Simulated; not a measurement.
**Moving the knobs of a GW run on SiC (F-43m)**

Aim: change settings of a G0W0 run on SiC (F-43m) and see what moves.

Program: an electronic-structure code. Level of theory: G0W0 on PBE, plane waves, PAW; PAW set soft_1. Results are calculated unless marked as measured.

### Step 1. Starting point

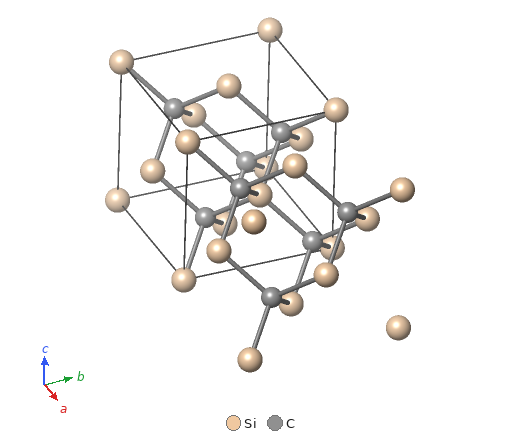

The cell as given, slightly off an axis (silicon light orange, carbon grey). 2×1×1 cells are drawn. This picture shows the conventional cell, with its axes. Bonds to atoms that aren't drawn are left out. Some periodic images of atoms are drawn too.

Coordinates:

```cif
data_structure
_symmetry_space_group_name_H-M 'F-43m'
_symmetry_Int_Tables_number 216
_cell_length_a 4.3580
_cell_length_b 4.3580
_cell_length_c 4.3580
_cell_angle_alpha 90.000
_cell_angle_beta 90.000
_cell_angle_gamma 90.000
_cell_volume 82.77
loop_
_atom_site_label
_atom_site_type_symbol
_atom_site_symmetry_multiplicity
_atom_site_Wyckoff_symbol
_atom_site_fract_x
_atom_site_fract_y
_atom_site_fract_z
_atom_site_occupancy
Si1 Si 4 a 0.00000 0.00000 0.00000 1
C1 C 4 d 0.25000 0.25000 0.75000 1
```

The cell and positions come from the Crystallography Open Database and are kept as given unless a step says otherwise.

### Step 2. The base run: 6×6×6 mesh, 46 empty bands, screening to 100 eV, PAW set soft_1 files

G0W0 replaces the xc potential by the self-energy, built once from these orbitals. Only a window of levels is corrected, while the sums run over the empty bands that the input names. This step takes PAW set soft_1 files.

The input, input.yaml:

```yaml
crystal:
  lattice:
    - [0.0, 2.179, 2.179]
    - [2.179, 0.0, 2.179]
    - [2.179, 2.179, 0.0]
  atoms:
    - { symbol: Si, position: [0.0, 0.0, 0.0] }
    - { symbol: C, position: [0.25, 0.25, 0.25] }
kpoints:
  mp_grid: { grid: [6, 6, 6] }
hamiltonian:
  xc: pbe
  pseudopotentials: { kind: paw, paw: { folder: soft_1 } }
scf:
  occupations: { method: fixed }
gw:
  n_empty_bands: 46
  ecut_chi: 100
  qp_bands: [v2, c2]
  qp_kpoints: band_edges
  screening: { model: contour_deformation }
```

Launch:

```
$ dft run input.yaml --threads 3 --pin off --max-ram 92160MiB --backend cuda --events-out ev --progress --plain --runs-dir out --devices 1 --max-vram 13GiB
```

Numbers of over 12 decimals in the logs are rounded to 6 here.

Output:

```text
GPUs: using 1 of 1 available (devices: 1).
Engine: dft, x86_64-unknown-linux-gnu
Pseudopotentials: kind: paw
Pseudopotential: Si, paw, valence charge 4, recommended cutoff 420 eV (normal), soft_1/Si.paw
Pseudopotential: C, paw, valence charge 4, recommended cutoff 420 eV (normal), soft_1/C.paw
Functional definition: PBE
  parameter kappa = 0.804
  parameter beta = 0.066725
  exchange = pbe_x(kappa = kappa, mu = beta*pi^2/3)
  correlation = pbe_c(beta = beta)
device memory: the entry about to start is reckoned to put 0.4 GiB on a device that reports 26.6 GiB free (of which the cap on the GPU budget leaves the run 13.0 GiB)
GPU FFT provider: cuFFT
GPU libraries: cuBLAS 13.8.2, cuFFT 12.4.0, cuSOLVER 12.3.4
Crystal: 2 atoms, lattice volume = 20.692 Å³
Basis set: ecut = 420 eV, 411 PW (Γ)
Bands: 8, of which v1, the nominal top of the filled ones, is band 4 counted from 1 (3 counted from 0)
Symmetry: 24 space group operations
Space group: F-43m (ITA 216), of the structure as read, at distance tolerance 2.7e-5 Å
k-points: 16 of 216 (time reversal used)
Non-local potential: Si, projectors of the file, l = 0: 2, l = 1: 2, l = 2: 1
Non-local potential: C, projectors of the file, l = 0: 2, l = 1: 2, l = 2: 1
PAW form: soft (Blöchl's): semilocal exchange-correlation on the pseudo side does not see the compensation charge
PAW one-centre angular grid: Si, 110 points (default); XC on 64 Gauss nodes
PAW one-centre angular grid: C, 110 points (default); XC on 64 Gauss nodes
Initial density: superposition of atomic densities (chi_scale 0.1, normalization cell, long waves kept (reshape's long-wave potential 0.00 eV rms))
Initial wavefunctions: pseudopotential atomic-orbital guess
GPU buffer pool allocated for 13824 grid points (all kernels)
GPU transforms: local potential and band sums: pruned to the plane-wave sphere, on 24×24×24
Functional: x = pbe(κ = 0.804, μ = 0.219515), c = pbe(β = 0.066725)
SCF iter   1: F=—  HF=-888.653364 eV  |F-HF|=—  |Δ(HF+E_count)|=         —  Δρ=1.38e-1  dr2=4.86e0  ethr=3.10e-3  ⟨swp⟩=4.4  Hψ=888  notcnv=0  defer=13
preconditioner: auto → none  [insulator: Δε(μ)=3.270 eV  Ē_g=14.741 eV  n_scr=0 (ndim 8)  ℏωp=23.1 eV  f_vac=0.000  ε∞_Penn≈3.5]
SCF iter   2: F=—  HF=-887.227182 eV  |F-HF|=—  |Δ(HF+E_count)|=    1.43e0  Δρ=4.96e-2  dr2=3.17e-1  ethr=3.10e-3  ⟨swp⟩=3.1  Hψ=411  notcnv=0  defer=27
SCF iter   3: F=—  HF=-887.151105 eV  |F-HF|=—  |Δ(HF+E_count)|=   7.61e-2  Δρ=1.99e-2  dr2=4.25e-2  ethr=3.10e-3  ⟨swp⟩=2.2  Hψ=296  notcnv=0  defer=29
SCF iter   4: F=—  HF=-887.149012 eV  |F-HF|=—  |Δ(HF+E_count)|=   2.09e-3  Δρ=1.37e-3  dr2=2.29e-4  ethr=5.32e-4  ⟨swp⟩=2.0  Hψ=165  notcnv=0  defer=27
[...]
Fermi energy:    9.489145 eV
--- Per-component energies (eV) ---
  E_band       = 28.735875
  E_kinetic    = 133.424772
  E_local      = -95.486090  (includes V_loc(G=0)·N_el)
  E_nonlocal   = 45.139857
  E_hartree    = 31.872574
  E_xc         = -105.669112
  E_vxc        = -108.696595  (∫ρ·V_xc dr)
  E_paw        = -611.647398  (= ΣΔE_a)
  E_vpaw       = -9.391346  (= ΣTr[D̂ρ^β])
  E_aug_tail   = 0.000051  (compensation charges beyond the density's cutoff)
  E_ewald      = -284.783780
  E_smearing   = -0.000000  (= −TS)
  E_closure    = 0.000000  (closes the sum)
  Σ components = -887.149127   (vs F -887.149127, Δ=0.00e0)
--- Band table (eV; the first three rows and the last of 16) ---
  k-point 0: bands = ["-5.9221", "9.4891", "9.4891", "9.4891", "15.6930", "16.7886", "16.7886", "16.7886"]
  k-point 1: bands = ["-5.3830", "7.1159", "9.1585", "9.1585", "15.8151", "17.3056", "17.3056", "17.8244"]
  k-point 2: bands = ["-3.8563", "3.3083", "8.6431", "8.6431", "15.1622", "17.1257", "17.1257", "19.3876"]
  k-point 15: bands = ["-0.7324", "2.1931", "4.9772", "5.1011", "13.4777", "16.5775", "20.3024", "21.6860"]
--- G₀W₀: contour deformation, 6 samples at zero and on the imaginary axis and 2 off it, 216 q-points, 46 empty bands' worth ---
  eigenvalues of the whole cell's RPA ε∞ on this k-mesh (on a slab, of 1 + 4πα/V) = 7.1454, 7.1454, 7.1454; static W/v taken at q = 0 is 0.139950
  gw.qp_kpoints: band_edges: 9 of 16 stored k-points solved, in 1 pass; an edge of the gap read off the rows below is read off those points alone
    valence top: of the k-points left out ik 7 came nearest to being solved in a further pass, in band 4 (counted from 1, as in the quasiparticle table): it holds the edge there only if its correction is more favourable than any solved in that band by at least 1.154 eV; those differ by 0.281 eV
    conduction bottom: of the k-points left out ik 10 came nearest to being solved in a further pass, in band 5 (counted from 1, as in the quasiparticle table): it holds the edge there only if its correction is more favourable than any solved in that band by at least 1.371 eV; those differ by 0.400 eV
    ik  band        ε_KS         Σx   Σc(E_QP)       V_xc       Z   E_QP_lin       E_QP  E_QP is
     0     3      9.4891   -18.3527     2.2609   -15.7344  0.7917     9.1309     9.1318  root
     0     4      9.4891   -18.3527     2.2609   -15.7344  0.7917     9.1309     9.1318  root
     0     5     15.6930    -9.6381    -5.0860   -15.4326  0.7840    16.4067    16.4014  root
     0     6     16.7886    -8.1316    -5.0616   -13.9299  0.7981    17.5305    17.5254  root
     1     3      9.1585   -18.3804     2.3327   -15.6576  0.7905     8.7673     8.7684  root
     1     4      9.1585   -18.3804     2.3327   -15.6576  0.7905     8.7673     8.7684  root
     1     5     15.8151    -8.8643    -4.9666   -14.5193  0.7945    16.5076    16.5034  root
     1     6     17.3056    -7.9376    -5.2435   -13.9387  0.7925    18.0691    18.0633  root
[...]
12     3      6.2963   -18.5762     3.1538   -14.7839  0.7718     5.6528     5.6578  root
    12     4      6.2963   -18.5762     3.1538   -14.7839  0.7718     5.6528     5.6578  root
    12     5     10.8430    -7.1456    -3.8837   -11.3561  0.8184    11.1705    11.1699  root
    12     6     13.8105    -7.4546    -4.3633   -12.3389  0.8207    14.3332    14.3315  root
[key lines of the parts left out:]
SCF converged after 7 iterations
Free energy (F): -887.149127 eV
```

Elapsed: 13 s, on 1 × NVIDIA H100 80GB HBM3 (shared by 6 runs) with 3 threads of AMD EPYC 7R13 (Zen 3), shared host; peak memory 0.97 GiB.

The column dr2 measures how far the density is from self-consistency, as an energy; F and HF (Harris–Foulkes) agree once it is small.

Numbers from this step:

```
bands summed                                 : 50
RPA ε∞ on this mesh (eigenvalues)            : 7.145, 7.145, 7.145
plane waves in the screening matrix          : 59
q-points in the mesh                         : 216
G0W0 gap on the mesh                         : 2.038 eV
k of the valence top                         : 0, 0, 0
k of the conduction bottom                   : 0, -0.5, -0.5
starting gap on the mesh                     : 1.354 eV
Z at the valence top                         : 0.7917
Z at the conduction bottom                   : 0.8184
least direct G0W0 gap on the computed points : 5.512 eV
```

The gap on the mesh goes from 1.35 eV to 2.04 eV, a correction of +0.68 eV. Between the two edge states, bare exchange in place of the xc potential would open the gap by 6.83 eV, and correlation takes back 6.14 eV.

### Step 3. Variant: potentials

Other atomic data (norm-conserving) test the pseudisation: the cutoff goes from 420 to 1115.67 eV, with the same valence electrons.

This step: G0W0 on PBE, plane waves, norm-conserving pseudopotentials.

Changes to input.yaml since step 2:

```diff
@@ -12,3 +12,3 @@
   xc: pbe
-  pseudopotentials: { kind: paw, paw: { folder: soft_1 } }
+  pseudopotentials: { kind: nc }
 scf:
```

Output:

```text
GPUs: using 1 of 1 available (devices: 1).
[...]
GPU FFT provider: cuFFT
GPU libraries: cuBLAS 13.8.2, cuFFT 12.4.0, cuSOLVER 12.3.4
Crystal: 2 atoms, lattice volume = 20.692 Å³
Basis set: ecut = 1115.666836 eV, 1807 PW (Γ)
Bands: 8, of which v1, the nominal top of the filled ones, is band 4 counted from 1 (3 counted from 0)
[... 1 set-up line as in the run before ...]
[...]
k-points: 16 of 216 (time reversal used)
[...]
GPU buffer pool allocated for 46656 grid points (all kernels)
[...]
SCF iter   1: F=—  HF=-281.082693 eV  |F-HF|=—  |Δ(HF+E_count)|=         —  Δρ=1.42e-1  dr2=4.99e0  ethr=3.10e-3  ⟨swp⟩=4.4  Hψ=934  notcnv=0  defer=26
[...]
SCF iter   7: F=-279.545883 eV  HF=-279.545883 eV  |F-HF|=9.07e-10  |Δ(HF+E_count)|=   1.04e-7  Δρ=6.03e-6  dr2=4.33e-9  ethr=1.25e-9  ⟨swp⟩=3.8  Hψ=490  notcnv=0
SCF 1 converged in 7 iterations: F = -279.545883 eV  dr2 = 4.33e-9
[...]
0     3      9.5080   -18.3478     2.2589   -15.7302  0.7917     9.1484     9.1493  root
     0     4      9.5080   -18.3478     2.2589   -15.7302  0.7917     9.1484     9.1493  root
     0     5     15.7171    -9.6415    -5.0870   -15.4434  0.7837    16.4373    16.4320  root
     0     6     16.7931    -8.1522    -5.0604   -13.9483  0.7981    17.5338    17.5287  root
     1     3      9.1767   -18.3755     2.3308   -15.6543  0.7905     8.7852     8.7863  root
     1     4      9.1767   -18.3755     2.3308   -15.6543  0.7905     8.7852     8.7863  root
     1     5     15.8292    -8.8685    -4.9660   -14.5274  0.7947    16.5265    16.5221  root
     1     6     17.3111    -7.9576    -5.2430   -13.9570  0.7925    18.0732    18.0674  root
[...]
12     3      6.3128   -18.5669     3.1530   -14.7807  0.7717     5.6747     5.6796  root
    12     4      6.3128   -18.5669     3.1530   -14.7807  0.7717     5.6747     5.6796  root
    12     5     10.8509    -7.1376    -3.8857   -11.3539  0.8183    11.1820    11.1814  root
    12     6     13.8156    -7.4461    -4.3660   -12.3423  0.8206    14.3477    14.3458  root
[key lines of the parts left out:]
SCF converged after 7 iterations
Free energy (F): -279.545883 eV
Fermi energy:    9.508043 eV
```

Wall time 17 s (1 × NVIDIA H100 80GB HBM3 (shared by 6 runs) with 3 threads); peak memory 0.95 GiB.

The G0W0 gap on the mesh is 2.032 eV.

Against the base:

| setting | base | variant |
| --- | --- | --- |
| files | PAW set soft_1 | norm-conserving |

| quantity | variant | base |
| --- | --- | --- |
| starting gap on the mesh | 1.343 | 1.354 |
| G0W0 gap on the mesh | 2.032 | 2.038 |
| least direct G0W0 gap on the computed points | 5.502 | 5.512 |
| Z at the valence top | 0.792 | 0.792 |
| Z at the conduction bottom | 0.818 | 0.818 |

### Step 4. Variant: potentials

This step: G0W0 on PBE, plane waves, PAW.

Changes to input.yaml since step 3:

```diff
@@ -12,3 +12,3 @@
   xc: pbe
-  pseudopotentials: { kind: nc }
+  pseudopotentials: { kind: paw, source: dft }
 scf:
```

Output:

```text
GPUs: using 1 of 1 available (devices: 1).
[...]
GPU FFT provider: cuFFT
GPU libraries: cuBLAS 13.8.2, cuFFT 12.4.0, cuSOLVER 12.3.4
Crystal: 2 atoms, lattice volume = 20.692 Å³
Basis set: ecut = 820 eV, 1067 PW (Γ)
Bands: 8, of which v1, the nominal top of the filled ones, is band 4 counted from 1 (3 counted from 0)
[... 1 set-up line as in the run before ...]
[...]
k-points: 16 of 216 (time reversal used)
[...]
GPU buffer pool allocated for 27000 grid points (all kernels)
[...]
SCF iter   1: F=—  HF=-888.592275 eV  |F-HF|=—  |Δ(HF+E_count)|=         —  Δρ=1.40e-1  dr2=4.93e0  ethr=3.10e-3  ⟨swp⟩=4.3  Hψ=922  notcnv=0  defer=26
[...]
SCF iter   7: F=-887.060671 eV  HF=-887.060671 eV  |F-HF|=2.77e-9  |Δ(HF+E_count)|=   1.76e-8  Δρ=7.54e-6  dr2=7.13e-9  ethr=1.25e-9  ⟨swp⟩=2.6  Hψ=271  notcnv=0
SCF 1 converged in 7 iterations: F = -887.060671 eV  dr2 = 7.13e-9
[...]
0     3      9.5141   -18.2794     2.2571   -15.7021  0.7915     9.1932     9.1938  root
     0     4      9.5141   -18.2794     2.2571   -15.7021  0.7915     9.1932     9.1938  root
     0     5     15.7264    -9.6118    -5.0892   -15.4081  0.7838    16.4387    16.4335  root
     0     6     16.8085    -8.0514    -5.0848   -13.8569  0.7975    17.5341    17.5292  root
     1     3      9.1827   -18.3241     2.3296   -15.6326  0.7903     8.8199     8.8208  root
     1     4      9.1827   -18.3241     2.3296   -15.6326  0.7903     8.8199     8.8208  root
     1     5     15.8413    -8.8063    -4.9787   -14.4722  0.7943    16.5326    16.5284  root
     1     6     17.3280    -7.8378    -5.2690   -13.8603  0.7919    18.0872    18.0814  root
[...]
12     3      6.3208   -18.5998     3.1553   -14.7983  0.7715     5.6695     5.6746  root
    12     4      6.3208   -18.5998     3.1553   -14.7983  0.7715     5.6695     5.6746  root
    12     5     10.8665    -7.0387    -3.9006   -11.3077  0.8181    11.2357    11.2349  root
    12     6     13.8291    -7.3493    -4.3800   -12.2899  0.8204    14.3917    14.3897  root
[key lines of the parts left out:]
SCF converged after 7 iterations
Free energy (F): -887.060671 eV
Fermi energy:    9.514053 eV
```

Wall time 13 s (1 × NVIDIA H100 80GB HBM3 (shared by 6 runs) with 3 threads); peak memory 0.96 GiB.

The G0W0 gap on the mesh is 2.041 eV.

Against the base:

| setting | base | variant |
| --- | --- | --- |
| files | PAW set soft_1 | hard PAW |

| quantity | variant | base |
| --- | --- | --- |
| starting gap on the mesh | 1.352 | 1.354 |
| G0W0 gap on the mesh | 2.041 | 2.038 |
| least direct G0W0 gap on the computed points | 5.560 | 5.512 |
| Z at the valence top | 0.791 | 0.792 |
| Z at the conduction bottom | 0.818 | 0.818 |

### Step 5. Variant: frequency model

A plasmon pole stands in for the full frequency dependence of the screening; this run shows what that costs in accuracy.

This step: G0W0 on PBE, plane waves, PAW; PAW set soft_1.

input.yaml, the sections that differ from step 4:

```yaml
hamiltonian:
  xc: pbe
  pseudopotentials: { kind: paw, paw: { folder: soft_1 } }
gw:
  n_empty_bands: 46
  ecut_chi: 100
  qp_bands: [v2, c2]
  qp_kpoints: band_edges
  screening: { model: godby_needs }
# crystal, kpoints, scf: as in step 4
```

Output:

```text
GPUs: using 1 of 1 available (devices: 1).
[...]
GPU FFT provider: cuFFT
GPU libraries: cuBLAS 13.8.2, cuFFT 12.4.0, cuSOLVER 12.3.4
Crystal: 2 atoms, lattice volume = 20.692 Å³
Basis set: ecut = 420 eV, 411 PW (Γ)
Bands: 8, of which v1, the nominal top of the filled ones, is band 4 counted from 1 (3 counted from 0)
[... 1 set-up line as in the run before ...]
[...]
k-points: 16 of 216 (time reversal used)
[...]
GPU buffer pool allocated for 13824 grid points (all kernels)
[...]
SCF iter   1: F=—  HF=-888.653364 eV  |F-HF|=—  |Δ(HF+E_count)|=         —  Δρ=1.38e-1  dr2=4.86e0  ethr=3.10e-3  ⟨swp⟩=4.4  Hψ=888  notcnv=0  defer=13
[...]
SCF iter   7: F=-887.149127 eV  HF=-887.149127 eV  |F-HF|=9.14e-10  |Δ(HF+E_count)|=   2.71e-8  Δρ=4.10e-6  dr2=1.75e-9  ethr=1.25e-9  ⟨swp⟩=2.0  Hψ=256  notcnv=0
SCF 1 converged in 7 iterations: F = -887.149127 eV  dr2 = 1.75e-9
[...]
0     3      9.4891   -18.3527     2.3116   -15.7344  0.7959     9.1819     9.1824  root
     0     4      9.4891   -18.3527     2.3116   -15.7344  0.7959     9.1819     9.1824  root
     0     5     15.6930    -9.6381    -5.0583   -15.4326  0.7953    16.4326    16.4291  root
     0     6     16.7886    -8.1316    -5.0278   -13.9299  0.8081    17.5628    17.5591  root
     1     3      9.1585   -18.3804     2.3813   -15.6576  0.7953     8.8164     8.8170  root
     1     4      9.1585   -18.3804     2.3813   -15.6576  0.7953     8.8164     8.8170  root
     1     5     15.8151    -8.8643    -4.9404   -14.5193  0.8040    16.5327    16.5296  root
     1     6     17.3056    -7.9376    -5.2003   -13.9387  0.8043    18.1107    18.1064  root
[...]
12     3      6.2963   -18.5762     3.1715   -14.7839  0.7851     5.6729     5.6754  root
    12     4      6.2963   -18.5762     3.1715   -14.7839  0.7851     5.6729     5.6754  root
    12     5     10.8430    -7.1456    -3.8694   -11.3561  0.8215    11.1846    11.1841  root
    12     6     13.8105    -7.4546    -4.3493   -12.3389  0.8239    14.3469    14.3454  root
[key lines of the parts left out:]
SCF converged after 7 iterations
Free energy (F): -887.149127 eV
Fermi energy:    9.489145 eV
```

It took 10 s on 1 × NVIDIA H100 80GB HBM3 (shared by 6 runs) with 3 threads; peak memory 0.94 GiB.

The G0W0 gap on the mesh is 2.002 eV.

Against the base:

| setting | base | variant |
| --- | --- | --- |
| frequency model | contour deformation | plasmon pole |

| quantity | variant | base |
| --- | --- | --- |
| starting gap on the mesh | 1.354 | 1.354 |
| G0W0 gap on the mesh | 2.002 | 2.038 |
| least direct G0W0 gap on the computed points | 5.509 | 5.512 |
| Z at the valence top | 0.796 | 0.792 |
| Z at the conduction bottom | 0.821 | 0.818 |

### Step 6. Summary of results

```
base            : 2.04 eV, 13 s
potentials      : 2.03 eV, 17 s
potentials      : 2.04 eV, 13 s
frequency model : 2.00 eV, 10 s
```

Potentials: the gap moves by −0.01 eV (the plane-wave cutoff goes from 420 to 1115.67 eV). Potentials: the gap moves by +0.003 eV (the plane-wave cutoff goes from 420 to 820 eV). Frequency model: the gap moves by −0.04 eV. All runs here use a coarse mesh and modest cutoffs; they test settings and are not final values.

[Paths, hosts, dates, memory and timing lines, banners, echoed tables and standing remarks are left out of the program output.]

[Logs are printed without paths, hosts, clocks, repeated set-up lines and the standing remarks that a program may print on its own settings, such as how far it seeks lower states.]

[Runs of the session that timed out or met a known fault of the program may be left out.]

[Cells called generated may have been cut or substituted from an entry of the Crystallography Open Database or the Materials Project.]

[Hosts, paths, dates, database ids (printed as entryN), source tags and the programs' standing remarks are cut or masked in the printed files.]
